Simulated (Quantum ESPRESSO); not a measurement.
# Angle-resolved view of the (111) face of fcc Cu (8-atom slab), part 3 of 3

Aim: the bands that angle-resolved photoemission would see on the (111) face of fcc Cu (8-atom slab), and the vacuum level.

From the literature, measured:
- Work function, clean Cu(111) surface: 4.7 eV (secondary electron cutoff in photoemission; sputtered and annealed single crystal; 300 K). “Interplay of Adsorption Geometry and Work Function Evolution at the TCNE/Cu(111) Interface”, 2023, pmc:10749461.
- Band energy, onset of the Cu(111) surface state relative to the Fermi level (sample bias): -0.6 V (scanning tunnelling spectroscopy; sputtered and annealed single-crystal surface; 4.5 K; approximate start of the surface-state step in a dI/dV spectrum, given as sample bias; not a fitted band minimum). “Realization of large-area ultraflat chiral blue phosphorene”, 2024, pmc:10850065.
- Work function, clean Cu(111): 4.95 eV (clean metal surface, literature; Literature value cited from prior work). Quoted in “Low-Energy Electron Reflectivity of Graphene on Copper and other Substrates”, 2013, arxiv:1303.2904.

Quantum ESPRESSO 7.5; DFT, PBEsol, plane waves, ultrasoft GBRV pseudopotentials, scalar-relativistic.

So far, work function, upper face (eV): step 4 (planar potential and vacuum level) 4.88.

### 5. Bands by layer

The bands are solved at chosen points on the fixed potential, and their plane-wave coefficients give each state's share by layer.

bands.in reads:

```
&control
  calculation = 'bands'
  prefix = 'pes'
  outdir = './tmp'
  pseudo_dir = './pp'
  verbosity = 'high'
/
&system
  ibrav = 0
  nat = 8
  ntyp = 1
  ecutwfc = 40.0
  ecutrho = 200.0
  occupations = 'smearing'
  nbnd = 84
  smearing = 'fd'
  degauss = 0.00367
/
&electrons
  conv_thr = 4.8e-08
  mixing_beta = 0.3
  electron_maxstep = 120
  mixing_mode = 'local-TF'
  diago_full_acc = .true.
/
ATOMIC_SPECIES
Cu 63.5460 cu_pbesol_v1.2.uspp.F.UPF
CELL_PARAMETERS angstrom
 2.556191030 0.000000000 0.000000000
 1.278095520 2.213725340 0.000000000
 0.000000000 0.000000000 28.609848630
ATOMIC_POSITIONS crystal
Cu 0.000000000 0.000000000 0.748733810
Cu 0.666666670 0.666666670 0.678180180
Cu 0.333333330 0.333333330 0.607441710
Cu 0.000000000 0.000000000 0.536475570
Cu 0.666666670 0.666666670 0.463524430
Cu 0.333333330 0.333333330 0.392558290
Cu 0.000000000 0.000000000 0.321819820
Cu 0.666666670 0.666666670 0.251266190
K_POINTS crystal
48
 -0.33333333 0.33333333 0.00000000 1
 -0.36666667 0.31666667 0.00000000 1
 -0.40000000 0.30000000 0.00000000 1
 -0.43333333 0.28333333 0.00000000 1
 -0.46666667 0.26666667 0.00000000 1
 0.50000000 0.25000000 0.00000000 1
 ! [... 40 more points ...]
 -0.36666667 0.26666667 0.00000000 1
 -0.35000000 0.30000000 0.00000000 1
```

Command:

```sh
> OMP_NUM_THREADS=1 mpirun -n 4 pw.x -nk 4 -in bands.in > bands.out
```

The log of the run:

```text
[banner, memory and clock lines left out]
Program PWSCF v.7.5 starts

          URL

     Atomic positions and unit cell read from directory:
     ./tmp/pes.save/

     Message from routine setup:
     using ibrav=0 with symmetry is DISCOURAGED, use correct ibrav instead

     G-vector sticks info

     bravais-lattice index     =            0
     lattice parameter (alat)  =       4.8305  a.u.
     unit-cell volume          =    1092.5195 (a.u.)^3
     number of atoms/cell      =            8
     number of atomic types    =            1
     number of electrons       =       152.00
     number of Kohn-Sham states=           84
     kinetic-energy cutoff     =      40.0000  Ry
     charge density cutoff     =     200.0000  Ry
     Exchange-correlation= SLA  PW   PSX  PSC
                           (   1   4  10   8   0   0   0)

     celldm(1)=   4.830501  celldm(2)=   0.000000  celldm(3)=   0.000000
     celldm(4)=   0.000000  celldm(5)=   0.000000  celldm(6)=   0.000000

     crystal axes: (cart. coord. in units of alat)
               a(1) = (   1.000000   0.000000   0.000000 )
               a(2) = (   0.500000   0.866025   0.000000 )
               a(3) = (   0.000000   0.000000  11.192375 )

     reciprocal axes: (cart. coord. in units 2 pi/alat)
               b(1) = (  1.000000 -0.577351  0.000000 )
               b(2) = (  0.000000  1.154701  0.000000 )
               b(3) = (  0.000000  0.000000  0.089347 )

     PseudoPot. # 1 for Cu read from file:
     ./pp/cu_pbesol_v1.2.uspp.F.UPF
     Pseudo is Ultrasoft + core correction, Zval = 19.0
     Generated by new atomic code, or converted to UPF format
     Using radial grid of  867 points,  6 beta functions with:
                l(1) =   0
                l(2) =   0
                l(3) =   1
                l(4) =   1
                l(5) =   2
                l(6) =   2
     Q(r) pseudized with  8 coefficients,  rinner =    1.150   1.150   1.150
                                                       1.150   1.150

     atomic species   valence    mass     pseudopotential
     Cu               19.00    63.54600     Cu( 1.00)

     12 Sym. Ops., with inversion, found ( 6 have fractional translation)

                                    s                        frac. trans.

      isym =  1     identity

 cryst.   s( 1) = (     1          0          0      )
                  (     0          1          0      )
                  (     0          0          1      )

 cart.    s( 1) = (  1.0000000  0.0000000  0.0000000 )
                  (  0.0000000  1.0000000  0.0000000 )
                  (  0.0000000  0.0000000  1.0000000 )

      isym =  2     180 deg rotation - cart. axis [1,0,0]

 cryst.   s( 2) = (     1          0          0      )    f =(  0.3333333 )
                  (     1         -1          0      )       (  0.3333333 )
                  (     0          0         -1      )       (  0.0000000 )

 cart.    s( 2) = (  1.0000000 -0.0000000  0.0000000 )    f =(  0.5000000 )
                  (  0.0000000 -1.0000000  0.0000000 )       (  0.2886750 )
                  (  0.0000000  0.0000000 -1.0000000 )       (  0.0000000 )

      isym =  3     120 deg rotation - cryst. axis [0,0,1]

 cryst.   s( 3) = (    -1          1          0      )
                  (    -1          0          0      )
                  (     0          0          1      )

 cart.    s( 3) = ( -0.5000000 -0.8660258  0.0000000 )
                  (  0.8660250 -0.5000000  0.0000000 )
                  (  0.0000000  0.0000000  1.0000000 )

      isym =  4     120 deg rotation - cryst. axis [0,0,-1]

 cryst.   s( 4) = (     0         -1          0      )
                  (     1         -1          0      )
                  (     0          0          1      )

 cart.    s( 4) = ( -0.5000000  0.8660258  0.0000000 )
                  ( -0.8660250 -0.5000000  0.0000000 )
                  (  0.0000000  0.0000000  1.0000000 )

      isym =  5     180 deg rotation - cryst. axis [0,1,0]

 cryst.   s( 5) = (     0         -1          0      )    f =(  0.3333333 )
                  (    -1          0          0      )       (  0.3333333 )
                  (     0          0         -1      )       (  0.0000000 )

 cart.    s( 5) = ( -0.5000000 -0.8660258  0.0000000 )    f =(  0.5000000 )
                  ( -0.8660250  0.5000000  0.0000000 )       (  0.2886750 )
                  (  0.0000000  0.0000000 -1.0000000 )       (  0.0000000 )

      isym =  6     180 deg rotation - cryst. axis [1,1,0]

 cryst.   s( 6) = (    -1          1          0      )    f =(  0.3333333 )
                  (     0          1          0      )       (  0.3333333 )
                  (     0          0         -1      )       (  0.0000000 )

 cart.    s( 6) = ( -0.5000000  0.8660258  0.0000000 )    f =(  0.5000000 )
                  (  0.8660250  0.5000000  0.0000000 )       (  0.2886750 )
                  (  0.0000000  0.0000000 -1.0000000 )       (  0.0000000 )

      isym =  7     inversion

 cryst.   s( 7) = (    -1          0          0      )    f =(  0.3333333 )
                  (     0         -1          0      )       (  0.3333333 )
                  (     0          0         -1      )       (  0.0000000 )

 cart.    s( 7) = ( -1.0000000 -0.0000000  0.0000000 )    f =(  0.5000000 )
                  (  0.0000000 -1.0000000  0.0000000 )       (  0.2886750 )
                  (  0.0000000  0.0000000 -1.0000000 )       (  0.0000000 )

      isym =  8     inv. 180 deg rotation - cart. axis [1,0,0]

 cryst.   s( 8) = (    -1          0          0      )
                  (    -1          1          0      )
                  (     0          0          1      )

 cart.    s( 8) = ( -1.0000000  0.0000000  0.0000000 )
                  (  0.0000000  1.0000000  0.0000000 )
                  (  0.0000000  0.0000000  1.0000000 )

      isym =  9     inv. 120 deg rotation - cryst. axis [0,0,1]

 cryst.   s( 9) = (     1         -1          0      )    f =(  0.3333333 )
                  (     1          0          0      )       (  0.3333333 )
                  (     0          0         -1      )       (  0.0000000 )

 cart.    s( 9) = (  0.5000000  0.8660258  0.0000000 )    f =(  0.5000000 )
                  ( -0.8660250  0.5000000  0.0000000 )       (  0.2886750 )
                  (  0.0000000  0.0000000 -1.0000000 )       (  0.0000000 )

      isym = 10     inv. 120 deg rotation - cryst. axis [0,0,-1]

 cryst.   s(10) = (     0          1          0      )    f =(  0.3333333 )
                  (    -1          1          0      )       (  0.3333333 )
                  (     0          0         -1      )       (  0.0000000 )

[...]
-62.5758 -62.5724 -62.5664 -62.5664 -62.5610 -62.5610 -62.5484 -62.5481
   -62.5481 -62.5406 -62.5378 -62.5378 -62.5204 -62.5201 -62.5201 -62.5159
   -62.5064 -62.5064 -62.2705 -62.2705 -62.2695 -62.2695 -62.1886 -62.1886
     3.0908   3.1314   3.1314   3.1429   3.1947   3.1948   3.2379   3.2379
     3.2515   3.2515   3.3253   3.3266   3.3303   3.5238   3.5238   3.9049
     3.9669   3.9669   3.9949   4.1099   4.1099   4.5148   4.5161   4.5581
     4.5581   4.9499   4.9834   4.9834   5.0206   5.0206   5.1863   5.2000
     5.5068   5.5068   5.5540   5.6104   5.6104   5.6273   5.6578   5.6578
    10.4619  10.4619  10.5055  10.6164  10.6164  10.8506  10.9547  11.5764
    11.5764  12.3249  12.3249  12.4223

          k =-0.3667 0.5774 0.0000 (  4735 PWs)   bands (ev):

  -104.9868-104.9868-104.9820-104.9820-104.9785-104.9780-104.6803-104.6803
   -62.5762 -62.5731 -62.5685 -62.5645 -62.5636 -62.5580 -62.5517 -62.5476
   -62.5443 -62.5423 -62.5366 -62.5354 -62.5215 -62.5205 -62.5185 -62.5157
   -62.5075 -62.5049 -62.2738 -62.2738 -62.2658 -62.2658 -62.1886 -62.1886
     3.0545   3.0657   3.0953   3.1190   3.1419   3.1884   3.1890   3.2523
     3.2686   3.2838   3.3535   3.3623   3.3859   3.5171   3.5401   3.9071
     3.9150   3.9512   4.0534   4.0834   4.1421   4.5174   4.5176   4.5683
     4.5685   4.9244   4.9532   4.9862   5.0294   5.0409   5.1912   5.2034
[...]
11.7444  12.2579  12.3125  12.6076

          k =-0.4000 0.5774 0.0000 (  4721 PWs)   bands (ev):

  -104.9871-104.9871-104.9821-104.9821-104.9788-104.9779-104.6804-104.6804
[...]
11.9948  12.3025  12.4203  12.7121

          k =-0.4333 0.5774 0.0000 (  4715 PWs)   bands (ev):

  -104.9874-104.9874-104.9822-104.9822-104.9792-104.9778-104.6807-104.6807
[...]
12.5189  12.5364  12.6203  13.0518

          k =-0.4667 0.5774 0.0000 (  4687 PWs)   bands (ev):

  -104.9880-104.9879-104.9825-104.9824-104.9797-104.9779-104.6810-104.6810
[...]
12.9199  12.9420  13.1427  13.4147

          k = 0.5000-0.0000 0.0000 (  4687 PWs)   bands (ev):

  -104.9887-104.9886-104.9828-104.9827-104.9802-104.9780-104.6814-104.6814
[...]
13.5134  13.5976  13.7052  14.0061

          k = 0.4667-0.0000 0.0000 (  4675 PWs)   bands (ev):

  -104.9895-104.9894-104.9832-104.9831-104.9808-104.9781-104.6820-104.6820
[...]
13.4008  14.2853  14.3811  14.6129

          k = 0.4333 0.0000 0.0000 (  4647 PWs)   bands (ev):

  -104.9905-104.9904-104.9838-104.9836-104.9814-104.9784-104.6826-104.6826
[...]
12.8552  14.5400  15.1013  15.2226

          k = 0.4000-0.0000 0.0000 (  4645 PWs)   bands (ev):

  -104.9916-104.9914-104.9845-104.9842-104.9821-104.9788-104.6833-104.6833
[...]
12.2359  14.2397  15.1475  15.8043

          k = 0.3667-0.0000 0.0000 (  4649 PWs)   bands (ev):

  -104.9927-104.9925-104.9853-104.9848-104.9827-104.9792-104.6841-104.6841
[...]
11.6136  13.8423  14.6489  15.4730

          k = 0.3333 0.0000 0.0000 (  4645 PWs)   bands (ev):

  -104.9940-104.9936-104.9861-104.9855-104.9834-104.9797-104.6850-104.6850
[...]
11.0074  13.4579  14.1465  14.9855

          k = 0.3000-0.0000 0.0000 (  4625 PWs)   bands (ev):

  -104.9952-104.9948-104.9871-104.9862-104.9841-104.9802-104.6858-104.6858
[...]
10.4244  13.1119  13.6828  14.5272

          k = 0.2667-0.0000 0.0000 (  4631 PWs)   bands (ev):

  -104.9964-104.9960-104.9880-104.9869-104.9847-104.9807-104.6867-104.6867
[...]
9.8676  12.8099  13.2649  14.1160

          k = 0.2333 0.0000 0.0000 (  4627 PWs)   bands (ev):

  -104.9975-104.9971-104.9889-104.9877-104.9854-104.9812-104.6875-104.6875
[...]
9.3392  12.5510  12.8950  13.7570

          k = 0.2000-0.0000 0.0000 (  4647 PWs)   bands (ev):

  -104.9986-104.9981-104.9898-104.9884-104.9860-104.9817-104.6883-104.6883
[...]
8.8409  12.3319  12.5739  13.4516

          k = 0.1667-0.0000 0.0000 (  4611 PWs)   bands (ev):

  -104.9996-104.9990-104.9905-104.9890-104.9865-104.9822-104.6890-104.6890
[...]
8.3754  12.1491  12.3019  13.2002

          k = 0.1333 0.0000 0.0000 (  4621 PWs)   bands (ev):

[...]
k = 0.1000-0.0000 0.0000 (  4633 PWs)   bands (ev):

[...]
k = 0.0667-0.0000 0.0000 (  4621 PWs)   bands (ev):

[...]
k = 0.0333 0.0000 0.0000 (  4631 PWs)   bands (ev):

[...]
k = 0.0000 0.0000 0.0000 (  4645 PWs)   bands (ev):

[...]
k = 0.0278-0.0160 0.0000 (  4631 PWs)   bands (ev):

[...]
k = 0.0556-0.0321 0.0000 (  4625 PWs)   bands (ev):

[...]
k = 0.0833-0.0481 0.0000 (  4633 PWs)   bands (ev):

[...]
k = 0.1111-0.0642 0.0000 (  4637 PWs)   bands (ev):

[...]
k = 0.1389-0.0802 0.0000 (  4623 PWs)   bands (ev):

[...]
k = 0.1667-0.0962 0.0000 (  4629 PWs)   bands (ev):

[...]
k = 0.3056-0.1764 0.0000 (  4660 PWs)   bands (ev):

[...]
k = 0.3333-0.1925 0.0000 (  4666 PWs)   bands (ev):

[...]
k = 0.3611-0.2085 0.0000 (  4664 PWs)   bands (ev):

[...]
k = 0.3889-0.2245 0.0000 (  4664 PWs)   bands (ev):

[...]
k = 0.4167-0.2406 0.0000 (  4674 PWs)   bands (ev):

[...]
k = 0.4444-0.2566 0.0000 (  4682 PWs)   bands (ev):

[...]
k = 0.4722-0.2726 0.0000 (  4678 PWs)   bands (ev):

[...]
k = 0.5000-0.2887 0.0000 (  4688 PWs)   bands (ev):

  -104.9887-104.9886-104.9828-104.9827-104.9802-104.9779-104.6814-104.6814
[...]
11.2022  11.6863  12.2736  12.8651

          k =-0.4833 0.3175 0.0000 (  4678 PWs)   bands (ev):

  -104.9886-104.9886-104.9828-104.9827-104.9802-104.9779-104.6814-104.6814
[...]
11.2102  11.6983  12.2899  12.8846

          k =-0.4667 0.3464 0.0000 (  4690 PWs)   bands (ev):

  -104.9885-104.9885-104.9827-104.9827-104.9801-104.9779-104.6813-104.6813
[...]
11.2349  11.7352  12.3390  12.9426

          k =-0.4500 0.3753 0.0000 (  4690 PWs)   bands (ev):

  -104.9883-104.9883-104.9826-104.9826-104.9799-104.9779-104.6812-104.6812
[...]
11.2778  11.7984  12.4222  13.0392

          k =-0.4333 0.4041 0.0000 (  4692 PWs)   bands (ev):

  -104.9881-104.9881-104.9825-104.9825-104.9798-104.9779-104.6811-104.6811
[...]
11.3417  11.8909  12.5409  13.1734

          k =-0.4167 0.4330 0.0000 (  4721 PWs)   bands (ev):

  -104.9878-104.9878-104.9824-104.9824-104.9795-104.9778-104.6809-104.6809
[...]
11.4308  12.0163  12.6966  13.3424

          k =-0.4000 0.4619 0.0000 (  4717 PWs)   bands (ev):

  -104.9875-104.9875-104.9823-104.9823-104.9793-104.9778-104.6807-104.6807
[...]
11.5515  12.1789  12.8903  13.5365

          k =-0.3833 0.4907 0.0000 (  4713 PWs)   bands (ev):

  -104.9872-104.9872-104.9822-104.9822-104.9790-104.9778-104.6805-104.6805
[...]
-62.5406 -62.5383 -62.5330 -62.5275 -62.5220 -62.5187 -62.5159 -62.5135
   -62.5074 -62.5021 -62.2814 -62.2814 -62.2556 -62.2556 -62.1888 -62.1888
     2.7728   2.8125   2.8740   2.8870   3.0622   3.0906   3.0914   3.1928
     3.2604   3.3579   3.4187   3.4850   3.5189   3.5952   3.6320   3.7660
     3.8959   4.0514   4.0810   4.1459   4.3649   4.5063   4.5426   4.7066
     4.7484   4.7582   4.8334   4.9538   5.0927   5.1726   5.2837   5.3116
     5.4979   5.5048   5.5947   5.6087   5.6383   5.6949   5.7028   5.7339
     9.0378   9.1353   9.3083   9.5500   9.8821  10.2644  10.6846  11.0677
    11.7138  12.3807  13.1175  13.4912

[... further rows ...]
```

Elapsed: 1.7 min, on 4 MPI ranks of Arm Neoverse V1, shared host.

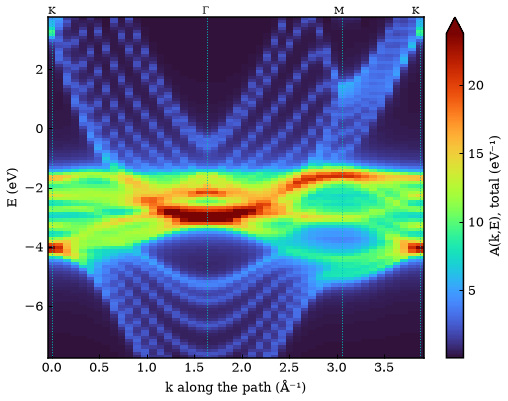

A(k,E), total over k along the path and E. Zero: Fermi level.

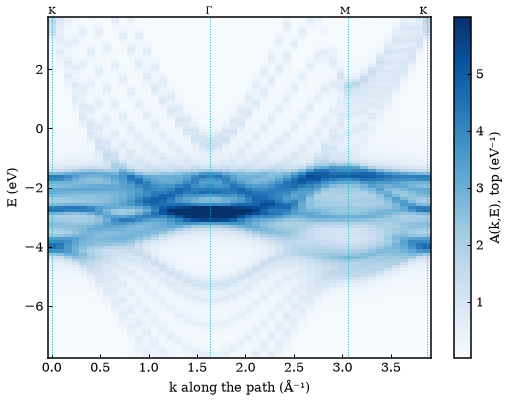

A(k,E), top over k along the path and E. Zero: Fermi level.

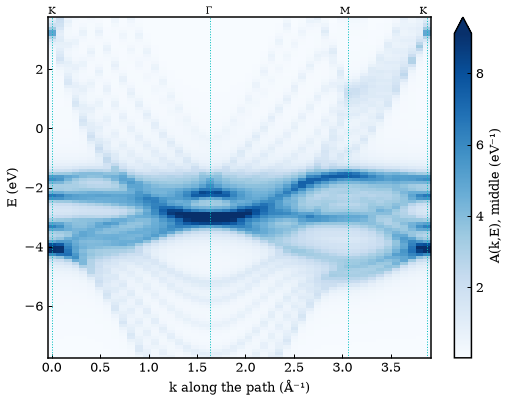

A(k,E), middle over k along the path and E. Zero: Fermi level.

Peaks of A(k,E) at the labelled points: for each region the eleven nearest the zero at most, each over 6 % of that point's highest, and the highest may be left out; weight and spread sum the levels within three half widths or 0.3 eV, so near peaks share levels. Peaks of the spectral function, the first 40 of 75 rows:

| point | weight on | E (eV) | A (1/eV) | weight near the peak | rms spread of levels (eV) |
| --- | --- | --- | --- | --- | --- |
| K | total | -4.06 | 24.19 | 15 | 0.126 |
| K | total | -3.3 | 12.93 | 6 | 0.076 |
| K | total | -2.74 | 11.38 | 9 | 0.319 |
| K | total | -2.28 | 14.26 | 9 | 0.22 |
| K | total | -1.68 | 16.53 | 10 | 0.167 |
| K | total | 3.24 | 9.432 | 7 | 0.18 |
| K | top | -4 | 4.793 | 3.378 | 0.146 |
| K | top | -3.24 | 2.573 | 1.078 | 0.084 |
| K | top | -2.74 | 4.719 | 2.782 | 0.233 |
| K | top | -2.1 | 3.222 | 2.942 | 0.242 |
| K | top | -1.68 | 4.405 | 2.992 | 0.194 |
| K | top | 3.34 | 1.473 | 1.418 | 0.186 |
| K | top | 3.6 | 1.7 | 1.418 | 0.186 |
| K | middle | -4.06 | 10.75 | 6.038 | 0.084 |
| K | middle | -3.3 | 6.317 | 2.986 | 0.063 |
| K | middle | -2.28 | 6.763 | 3.076 | 0.051 |
| K | middle | -1.72 | 5.842 | 3.017 | 0.092 |
| K | middle | 3.22 | 5.164 | 2.842 | 0.079 |
| Γ | total | -7.64 | 2.274 | 1 | 0 |
| Γ | total | -6.66 | 2.404 | 1 | 0 |
| Γ | total | -5.82 | 2.692 | 1 | 0 |
| Γ | total | -5.28 | 3.924 | 2 | 0.071 |
| Γ | total | -3.02 | 31.56 | 22 | 0.163 |
| Γ | total | -2.18 | 19.86 | 13 | 0.169 |
| Γ | total | -1.62 | 13.23 | 9 | 0.159 |
| Γ | total | -0.64 | 3.368 | 2 | 0.135 |
| Γ | total | -0.4 | 3.178 | 2 | 0.135 |
| Γ | top | -7.64 | 0.567 | 0.25 | 0 |
| Γ | top | -6.66 | 0.548 | 0.224 | 0 |
| Γ | top | -5.82 | 0.746 | 0.28 | 0 |
| Γ | top | -5.32 | 1.104 | 0.547 | 0.068 |
| Γ | top | -2.98 | 6.743 | 5.326 | 0.166 |
| Γ | top | -2.72 | 6.375 | 5.152 | 0.156 |
| Γ | top | -2.12 | 4.596 | 2.769 | 0.155 |
| Γ | top | -1.6 | 4.184 | 2.544 | 0.152 |
| Γ | top | -0.64 | 1.327 | 0.817 | 0.135 |
| Γ | top | -0.4 | 1.176 | 0.817 | 0.135 |
| Γ | middle | -7.64 | 0.921 | 0.411 | 0 |
| Γ | middle | -6.66 | 0.729 | 0.296 | 0 |
| Γ | middle | -5.82 | 0.937 | 0.361 | 0 |

States with weight above 0.08 nearest the zero at K of the zone, within the window kept, -8.0 to 3.9 eV (levels that the program groups as degenerate share a row):

| E (eV) | weight, total | weight, top | weight, middle |
| --- | --- | --- | --- |
| -2.33 | 1.00 | 0.02 | 0.96 |
| -2.29 | 2.00 | 0.30 | 0.92 |
| -2.26 | 2.00 | 0.23 | 1.09 |
| -2.09 | 1.00 | 0.46 | 0.05 |
| -2.08 | 1.00 | 0.46 | 0.05 |
| -1.77 | 2.00 | 0.38 | 1.12 |
| -1.72 | 1.00 | 0.13 | 0.46 |
| -1.67 | 2.00 | 0.86 | 0.19 |
| -1.65 | 1.00 | 0.11 | 0.50 |
| -1.62 | 2.00 | 0.59 | 0.66 |

States with weight above 0.08 nearest the zero at Γ of the zone, within the window kept, -8.0 to 3.9 eV (levels that the program groups as degenerate share a row):

| E (eV) | weight, total | weight, top | weight, middle |
| --- | --- | --- | --- |
| -2.22 | 2.00 | 0.03 | 1.70 |
| -2.17 | 2.00 | 0.69 | 0.33 |
| -2.09 | 2.00 | 0.74 | 0.47 |
| -1.97 | 1.00 | 0.19 | 0.56 |
| -1.91 | 2.00 | 0.44 | 0.69 |
| -1.75 | 2.00 | 0.43 | 0.99 |
| -1.59 | 2.00 | 0.86 | 0.16 |
| -1.56 | 2.00 | 0.63 | 0.53 |
| -0.64 | 1.00 | 0.44 | 0.04 |
| -0.37 | 1.00 | 0.38 | 0.15 |

### 6. Results

```json
{
  "work function": "4.88 eV"
}
```

In words: The Fermi level of the (111) face of fcc Cu (8-atom slab) lies 4.88 eV below the vacuum. Only the strongest levels a point were stored, too few to count surface states. Against experiment, the work function is 4.88 eV here and 4.70 eV measured (“Interplay of Adsorption Geometry and Work Function Evolution at the TCNE/Cu(111) Interface”, 2023, pmc:10749461), 0.18 eV higher in the calculation. Papers on this face give 4.7 to 4.95 eV, so a single measurement carries that much doubt. Small or evenly spaced maxima in the DOS and spectra can be ripples of the k-mesh or the slab's few quantum-well levels.

[Logs are printed without paths, hosts, clocks, repeated set-up lines and the standing remarks that a program may print on its own settings, such as how far it seeks lower states.]

[Hosts, paths, dates, database ids (printed as entryN), source tags and the programs' standing remarks are cut or masked in the printed files.]

[Maps of the electrostatic potential energy from the unnamed code leave out the sawtooth potential of an applied field or a dipole correction, so their vacuum need not be flat; work functions include it.]
